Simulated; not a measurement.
# Trans-[Co(H2O)2(CN)4]- (C4H4CoN4O2−): trial inputs and their diagnosis

Aim: try 1 input for trans-[Co(H2O)2(CN)4]- (C4H4CoN4O2−) as typed, read how each ends, and find what has to change.

Computed with an electronic-structure code, Gaussian basis. Level: the settings change from run to run.

6 further runs of the same task are left out: 4 that didn't finish, 2 set aside as unsound or not needed.

### Step 1. The molecule

The structure was relaxed beforehand with PBE-D4/def2-SVP.

15 atoms, charge -1, spin multiplicity 1.

Atoms are counted from 1 here; the program's logs count them from 0.

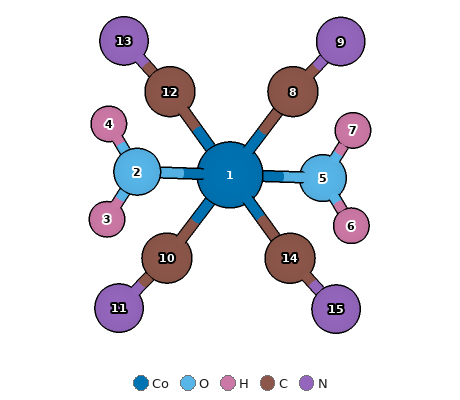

The geometry (colours as in the key); atoms are numbered from 1 in the order of the file.

### Step 2. Try 1

File in.yaml:

```yaml
crystal:
  periodic: [false, false, false]
  atoms:
    - {symbol: Co, position_ang: [-0.000177, -0.000265, 0.000236]}
    - {symbol: O, position_ang: [0.011191, 0.085545, 2.002548]}
    - {symbol: H, position_ang: [-0.967669, 0.004545, 2.113904]}
    - {symbol: H, position_ang: [0.164503, 1.060150, 2.062400]}
    - {symbol: O, position_ang: [-0.008900, -0.088060, -2.002469]}
    - {symbol: H, position_ang: [-0.159568, -1.063358, -2.060681]}
    - {symbol: H, position_ang: [0.970228, -0.005266, -2.111370]}
    - {symbol: C, position_ang: [1.900313, -0.057227, -0.164810]}
    - {symbol: N, position_ang: [3.034579, -0.084207, -0.493873]}
    - {symbol: C, position_ang: [-1.900821, 0.058612, 0.166416]}
    - {symbol: N, position_ang: [-3.034695, 0.088880, 0.496539]}
    - {symbol: C, position_ang: [0.073360, 1.905551, 0.073955]}
    - {symbol: N, position_ang: [0.132841, 3.054002, 0.344329]}
    - {symbol: C, position_ang: [-0.076108, -1.905981, -0.075619]}
    - {symbol: N, position_ang: [-0.139069, -3.052913, -0.351496]}
basis:
  gaussian: {orbitals: aug-cc-pVDZ}
total_charge: -1
hamiltonian: {xc: {name: HF}}
correlation: {active_space: {window: {electrons: 40, orbitals: 30}}}
scf: {lower_state_search: light}
output: {forces: true}
```

Run with:

```sh
$ dft run in.yaml --threads 4 --pin off --events-out ev --progress --plain --max-ram 9574MiB
```

What it wrote:

```text
Functional definition: HF
  name "HF"
  cite "Fock, Z. Phys. 61, 126 (1930) doi:10.1007/BF01340294"
  parent pbe
  exchange = exact_x
  correlation = 0
3278 factors; integrals over basis functions are off by at most 1.0e-3 eV
mean field evaluation 1: about -51762.8285 eV, gradient 6.7e1 eV
mean field evaluation 2: about -51763.0119 eV, gradient 6.7e1 eV
mean field evaluation 4: about -51775.9849 eV, gradient 2.7e1 eV
mean field evaluation 8: about -51777.7006 eV, gradient 1.3e0 eV
mean field evaluation 16: about -51777.7171 eV, gradient 3.8e-5 eV
mean field evaluation 32: about -51767.6927 eV, gradient 6.6e1 eV
mean field -51777.71706325 eV, -1902.7960058771 hartree, gradient 2.9e-6 eV, S^2 0.000000; 0 other end points of the search recorded, 0 dependent functions left out
reference -51777.71706325 eV, -1902.7960058771 hartree; 50, 50 occupied and 275, 275 virtual orbitals, 3278 factors
Error: with its determinants' occupation strings and the model space of its search, the run needs 175.63 GiB of memory, and 9.34 GiB are given
refused for memory
```

It took 57 s on 4 threads of AMD EPYC 7R43, shared host; peak memory 2.3 GiB.

Diagnosis: The program declined to go on. Its message: «with its determinants' occupation strings and the model space of its search, the run needs 175.63 GiB of memory, and 9.34 GiB are given» The run needs more memory than it was given. It asks for 175.63 GiB, and 9.34 GiB are there. Remedy: give it more memory, or shrink what the message names as the largest carriers.

### Step 3. How the tries ended

```tsv
try	level	ended	cause	time
1	HF/aug-cc-pVDZ	refused	the run needs more memory than it was given	57 s
```

In words: 1 refused.
